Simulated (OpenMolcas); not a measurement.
# Multiconfigurational calculation for V⁴⁺

System: V⁴⁺, among 4 point charges of −2.5 e at 2.05 Å, tetrahedron (Td), whose field is part of the energies.
Method: state-averaged CASSCF, active space 1 electron in the shell 3d, basis ANO-RCC-VDZP, DKH2 scalar Hamiltonian, spin-orbit coupling by RASSI with atomic mean-field integrals (OpenMolcas).

### Input
```
&GATEWAY
Coord
1

V 0.0 0.0 0.0
Basis=ANO-RCC-VDZP
Group=NoSym
NoMove
AngMom=0.0 0.0 0.0
AMFI
XField
4 Angstrom 0
1.183568 1.183568 1.183568 -2.500000
1.183568 -1.183568 -1.183568 -2.500000
-1.183568 1.183568 -1.183568 -2.500000
-1.183568 -1.183568 1.183568 -2.500000
&SEWARD
&RASSCF
FileOrb=start.orb
Symmetry=1
Spin=2
nActEl=1 0 0
Inactive=9
Ras2=5
CIRoot=5 5 1
SDav=5
CIMx=300
Iter=120 100
PrWF=0.3
OrbListing=Nothing
MaxOrb=0
>>> COPY $Project.JobIph JOB001
&RASSI
NrOfJobIphs=1 5
1 2 3 4 5
IphNames
JOB001
EJob
SpinOrbit
DIPRint=1.0
SOCoupling=1000.0
Subsets=2
Property=9
'ANGMOM' 1 'ANGMOM' 2 'ANGMOM' 3 'MLTPL  1' 1 'MLTPL  1' 2 'MLTPL  1' 3
'AMFI' 1 'AMFI' 2 'AMFI' 3
SOProperty=3
'ANGMOM' 1 'ANGMOM' 2 'ANGMOM' 3
```

The file start.orb holds starting orbitals from an earlier step. A driver script formed the levels outside the program, from RASSI's spin-orbit matrix and the active-space energies, averaged over the components of each term or state.

Hardware: 1 CPU thread, shared host.

Launched with:
```bash
OMP_NUM_THREADS=1 MOLCAS_MEM=1689 MOLCAS_PROJECT=a pymolcas a.inp > a.log  # once for each step of the input, in one work folder
```

### Log (extracts)
```
--- SEWARD ---
Basis set label: V.ANO-RCC...5S4P2D1F.

      Electronic valence basis set:
      ------------------
      Associated Effective Charge  23.000000 au
      Associated Actual Charge     23.000000 au
      Nuclear Model: Point charge

      Shell  nPrim  nBasis  Cartesian Spherical Contaminant
         s      21       5        X
         p      15       4        X
         d      10       2                 X
         f       6       1                 X
                  Relativistic Douglas-Kroll-Hess integrals:
                    - DKH order of Hamiltonian: 2
                    - DKH order of Properties : 0
                  Atomic mean-field integrals
--- RASSCF ---
Wave function specifications:
      -----------------------------

      Number of closed shell electrons          18
      Number of electrons in active shells       1
      Max number of holes in RAS1 space          0
      Max nr of electrons in RAS3 space          0
      Number of inactive orbitals                9
      Number of active orbitals                  5
      Number of secondary orbitals              20
      Spin quantum number                      0.5
      State symmetry                             1
Orbital specifications:
      -----------------------

      Symmetry species                           1
                                                 a
      Frozen orbitals                            0
      Inactive orbitals                          9
      Active orbitals                            5
      RAS1 orbitals                              0
      RAS2 orbitals                              5
      RAS3 orbitals                              0
      Secondary orbitals                        20
      Deleted orbitals                           0
      Number of basis functions                 34
      Number of CSFs                             5
      Number of root(s) required                 5
      Iter CI   SX   CI       RASSCF       Energy    max ROT     max BLB   max BLB  Level Ln srch  Step   QN
          iter iter root      energy       change     param      element    value   shift minimum  type update
 Nr of preliminary CI iterations:   1
        1   1    7    0  -954.73902180    0.00E+00  -2.89E-01*   8  21 1 -5.28E-01*  0.28   0.00    SX    NO
        2   1    7    0  -955.01219168   -2.73E-01* -1.87E-02    5  22 1 -4.91E-02*  0.40   0.00    SX    NO
        3   1    6    0  -955.01412305   -1.93E-03*  2.93E-03    9  22 1  6.03E-03*  0.41   0.00    SX    NO
        4   1    5    0  -955.01417820   -5.51E-05*  3.47E-04    7  11 1  1.69E-03*  0.41   0.00    SX    NO
        5   1    5    0  -955.01418199   -3.79E-06*  1.84E-04    7  11 1  7.51E-04*  0.41   1.53    LS   YES
        6   1    5    0  -955.01418251   -5.18E-07* -9.28E-05    8  21 1 -3.15E-04*  0.41   1.00    QN   YES
        7   1    5    0  -955.01418265   -1.44E-07* -3.84E-05    9  22 1 -8.02E-05   0.41   1.41    LS   YES
        8   1    4    0  -955.01418267   -1.35E-08*  4.80E-06    7  17 1 -2.20E-05   0.41   1.00    QN   YES
        9   1    3    0  -955.01418267   -4.71E-10  -2.32E-06    7  17 1 -3.50E-06   0.41   1.16    QN   YES
      Convergence after  9 iterations
       10   1    3    0  -955.01418267   -1.33E-11  -2.32E-06    9  23 1  1.13E-07   0.41   1.16    QN   YES
      Natural orbitals and occupation numbers for root  1
      sym 1:   0.000000   0.000000   0.000000   0.000000   1.000000
      Natural orbitals and occupation numbers for root  2
      sym 1:   0.000000   0.000000   1.000000   0.000000   0.000000
      Natural orbitals and occupation numbers for root  3
      sym 1:   1.000000   0.000000  -0.000000   0.000000  -0.000000
::    RASSCF root number  1 Total energy:   -955.01915799
::    RASSCF root number  2 Total energy:   -955.01915799
::    RASSCF root number  3 Total energy:   -955.01086578
::    RASSCF root number  4 Total energy:   -955.01086578
::    RASSCF root number  5 Total energy:   -955.01086578
--- RASSI ---
SPIN-FREE ENERGIES:
  (Shifted by EMIN (a.u.) =       -955.0191579942)

 SF State       Relative EMIN(au)   Rel lowest level(eV)    D:o, cm**(-1)      L_eff

     1             0.0000000000        0.0000000000              0.0000         2.0
     2             0.0000000000        0.0000000000              0.0000         2.0
     3             0.0082922142        0.2256426428           1819.9306         2.0
     4             0.0082922142        0.2256426428           1819.9306         2.0
     5             0.0082922142        0.2256426428           1819.9306         2.0
     Dipole printing threshold changed to   1.00000000E+00

++ Dipole transition strengths (spin-free states):
   -----------------------------------------------
     for osc. strength at least  1.00000000E+00

  ( Max oscillator strength is only    2.5214024827453699E-008 )
--
Eigenvalues of complex Hamiltonian:
   -----------------------------------
  (Shifted by EMIN (a.u.) =       -955.0191579942)

 SO State       Relative EMIN(au)   Rel lowest level(eV)    D:o, cm**(-1)     J-value

     1            -0.0002201120        0.0000000000              0.0000         1.5
     2            -0.0002201120        0.0000000000              0.0000         1.9
     3            -0.0002201120        0.0000000000              0.0000         1.2
     4            -0.0002201120        0.0000000000              0.0000         1.5
     5             0.0079759720        0.2230268091           1798.8325         1.8
     6             0.0079759720        0.2230268091           1798.8325         1.8
     7             0.0079759720        0.2230268091           1798.8325         1.4
     8             0.0079759720        0.2230268091           1798.8325         1.4
     9             0.0093649225        0.2608220756           2103.6719         2.0
    10             0.0093649225        0.2608220756           2103.6719         2.0
Weights of the five most important spin-orbit-free states for each spin-orbit state.

 SO State  Total energy (au)           Spin-free states, spin, and weights
 -------------------------------------------------------------------------------------------------------
    1        -0.000220       2 0.5  0.8892    1 0.5  0.0840    3 0.5  0.0131    5 0.5  0.0121    4 0.5  0.0017
    2        -0.000220       2 0.5  0.6113    1 0.5  0.3618    5 0.5  0.0127    4 0.5  0.0123    3 0.5  0.0019
    3        -0.000220       1 0.5  0.5289    2 0.5  0.4442    3 0.5  0.0122    5 0.5  0.0094    4 0.5  0.0053
    4        -0.000220       1 0.5  0.9716    4 0.5  0.0165    3 0.5  0.0087    5 0.5  0.0017    2 0.5  0.0016
    5         0.007976       5 0.5  0.6427    3 0.5  0.1690    4 0.5  0.1615    2 0.5  0.0252    1 0.5  0.0017
    6         0.007976       5 0.5  0.6426    3 0.5  0.1682    4 0.5  0.1623    2 0.5  0.0252    1 0.5  0.0017
    7         0.007976       4 0.5  0.4864    3 0.5  0.4806    1 0.5  0.0252    5 0.5  0.0061    2 0.5  0.0017
    8         0.007976       4 0.5  0.4873    3 0.5  0.4797    1 0.5  0.0252    5 0.5  0.0062    2 0.5  0.0017
    9         0.009365       5 0.5  0.3333    3 0.5  0.3333    4 0.5  0.3333    2 0.5  0.0000    1 0.5  0.0000
   10         0.009365       5 0.5  0.3333    4 0.5  0.3333    3 0.5  0.3333    2 0.5  0.0000    1 0.5  0.0000
 -------------------------------------------------------------------------------------------------------
```

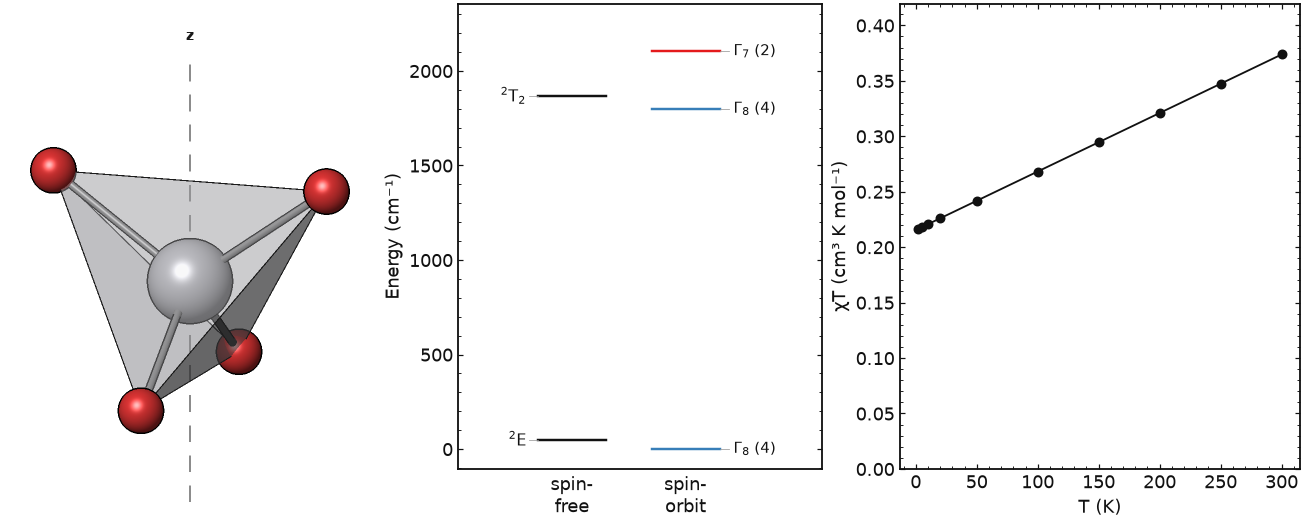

Fig. 1: V⁴⁺ (3d) among 4 point charges of −2.5 e at 2.05 Å, arranged as: tetrahedron (Td), with its levels and susceptibility. Labels give the representation in O, Td, D4 or D3 as the site allows (double group for half-integer spin) where it could be assigned and, in brackets, the degeneracy; spin-free states, where drawn, share the zero of the spin-orbit levels. Powder susceptibility by Van Vleck's formula. The ground level is Γ₈, 4-fold degenerate, 100 % from states of spin multiplicity 2. The next level lies at 1,800 cm⁻¹ (Γ₈). The lowest spin-free state is ²E, from the free-ion D term; of the same spin there follows at 1,820 cm⁻¹ (²T₂) above it. A ligand-field fit to the spin-free states gives |10Dq| = 1,820 cm⁻¹. χT is 0.216 cm³ K mol⁻¹ at 2 K and 0.374 at 300 K, an effective moment of 1.73 μB.

### Key numbers

```
                                 quantity               value
                                  outcome           converged
      energy of the lowest spin-free term  −955.01916 hartree
    energy of the lowest spin-orbit level  −955.01938 hartree
largest spread among components of a term            0.0 cm⁻¹
                                wall time               3.9 s
```

### Remarks

Caveats: point charges lack covalency, field too small at true ligand charges.
